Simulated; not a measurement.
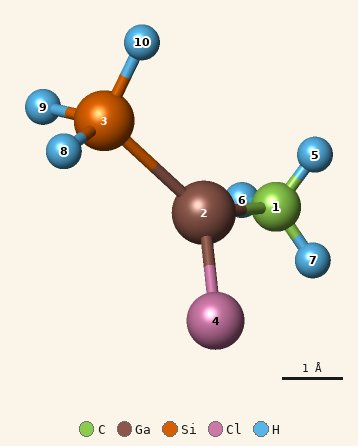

The structure (ball-and-stick view, seen at a tilt; atoms are numbered from 1 in the order of the input). Sticks mark near contacts.

## Run report: CH₆ClGaSi, single-point calculation

System: CH₆ClGaSi, SMILES [CH3][Ga]([SiH3])[Cl].
Method: RKS PBE0-D4/def2-TZVPP.

The geometry comes from this level: PBE0-D4/def2-TZVP.

Input file:
```yaml
crystal:
  periodic: [false, false, false]
  atoms:
    - {symbol: C, position_ang: [-0.936723, 1.572857, -0.768968]}
    - {symbol: Ga, position_ang: [-0.435141, -0.284737, -0.397066]}
    - {symbol: Si, position_ang: [1.255844, -1.210218, 1.048325]}
    - {symbol: Cl, position_ang: [-1.602155, -1.764733, -1.471944]}
    - {symbol: H, position_ang: [-0.084693, 2.113824, -1.188543]}
    - {symbol: H, position_ang: [-1.222112, 2.078123, 0.157094]}
    - {symbol: H, position_ang: [-1.768376, 1.614445, -1.471884]}
    - {symbol: H, position_ang: [1.266356, -2.694447, 1.000345]}
    - {symbol: H, position_ang: [1.012962, -0.772991, 2.451567]}
    - {symbol: H, position_ang: [2.597037, -0.703323, 0.643974]}
basis:
  gaussian: {orbitals: def2-TZVPP}
hamiltonian: {xc: pbe0, dispersion: d4}
output: {orbitals: {seedname: orbitals}}
```

Run on 4 threads of INTEL XEON PLATINUM @ 2.10GHz, 23 GiB of memory available, shared host.

Run as:
```bash
dft run in.yaml --threads 4 --pin off --events-out ev --progress --plain --max-ram 10444MiB
```

Log:
```
Functional definition: PBE0
  name "PBE0"
  cite "Adamo & Barone, J. Chem. Phys. 110, 6158 (1999) doi:10.1063/1.478522"
  cite "Perdew, Burke & Ernzerhof, Phys. Rev. Lett. 77, 3865 (1996) doi:10.1103/PhysRevLett.77.3865"
  parent pbe
  parameter a = 0.25
  parameter kappa = 0.804
  parameter beta = 0.06672455060314922
  exchange = (1 - a)*pbe_x(kappa = kappa, mu = beta*pi^2/3) + a*exact_x
  correlation = pbe_c(beta = beta)
1563 factors; their error is unknown
mean field evaluation 1: about -73893.3156 eV, gradient 5.7e1 eV
mean field evaluation 2: about -73889.2643 eV, gradient 6.9e1 eV
mean field evaluation 4: about -73899.9844 eV, gradient 2.7e0 eV
mean field evaluation 8: about -73899.9983 eV, gradient 3.1e-2 eV
mean field evaluation 16: about -73900.2281 eV, gradient 3.3e-5 eV
mean field -73900.22811741 eV, -2715.7832919411 hartree, gradient 3.3e-5 eV, S^2 0.000000; 0 other end points of the search recorded, 0 dependent functions left out
reference -73900.22815409 eV, -2715.7832932891 hartree; 37, 37 occupied and 210, 210 virtual orbitals, 1563 factors
Total energy: -73900.42322673 eV, -2715.7904620762 hartree
```

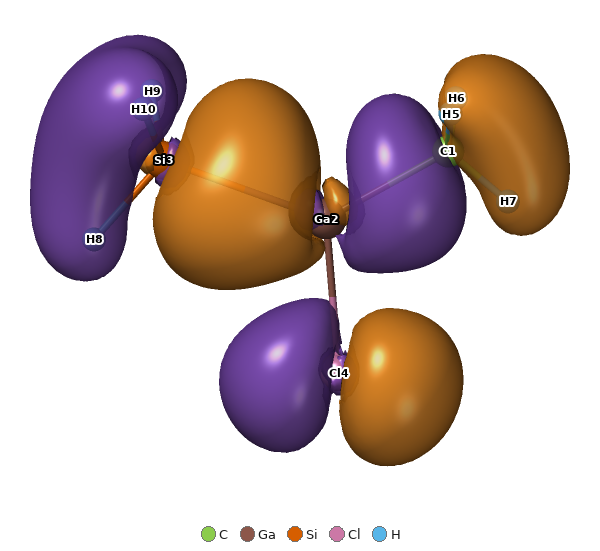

The HOMO at ±0.06 Å⁻³ᐟ² (orange and purple are the two phases), seen face on. Its weight (Hirshfeld) is mainly on Si3 (25 %), Cl4 (25 %), Ga2 (20 %) and C1 (15 %). Its energy is −7.57 eV.

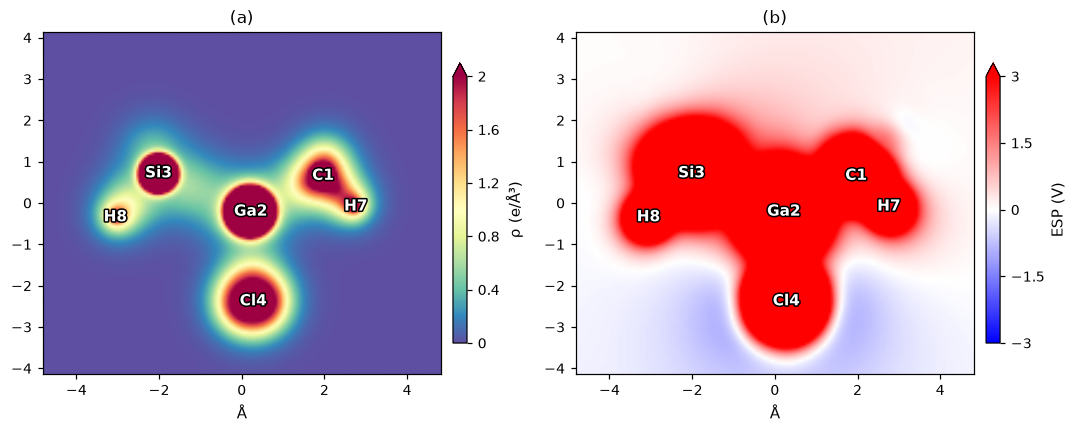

(a) total electron density; (b) electrostatic potential on the plane of atoms C1, Ga2 and Si3. The section cuts through C, Ga, Si, Cl and H sites. C–Ga (1.96 Å): ρ is about 0.79 e/Å³ halfway. Ga–Cl (2.17 Å): ρ is about 0.69 e/Å³ halfway. Ga–Si (2.41 Å): ρ at the midpoint is about 0.55 e/Å³. C–H (1.09 Å): ρ is about 2 e/Å³ halfway. Si–H (1.49 Å): ρ at the midpoint is about 0.8 e/Å³.

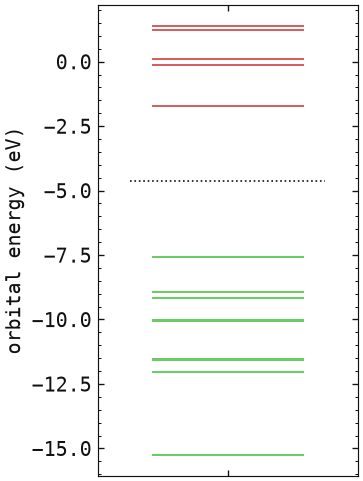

Orbital energies near the frontier; the dotted line parts filled from empty levels, and levels within 0.02 eV of each other stand side by side. Highest filled −7.57 eV, lowest empty −1.72 eV, 5.85 eV apart.

Summary:

| quantity | value |
| --- | --- |
| outcome | converged |
| total energy | −73900.4232 eV |
| mean-field energy | −73900.2282 eV |
| dispersion energy | −0.1951 eV |
| SCF solution under orbital rotations | stable |
| HOMO | −7.57 eV |
| LUMO | −1.72 eV |
| wall time | 2.9 s (CPU time 10 s) |
| peak memory | 0.76 GiB |

Hardware used: 4 threads of Intel Xeon Platinum 8581C. The machine was shared with other jobs. The program was a development build.
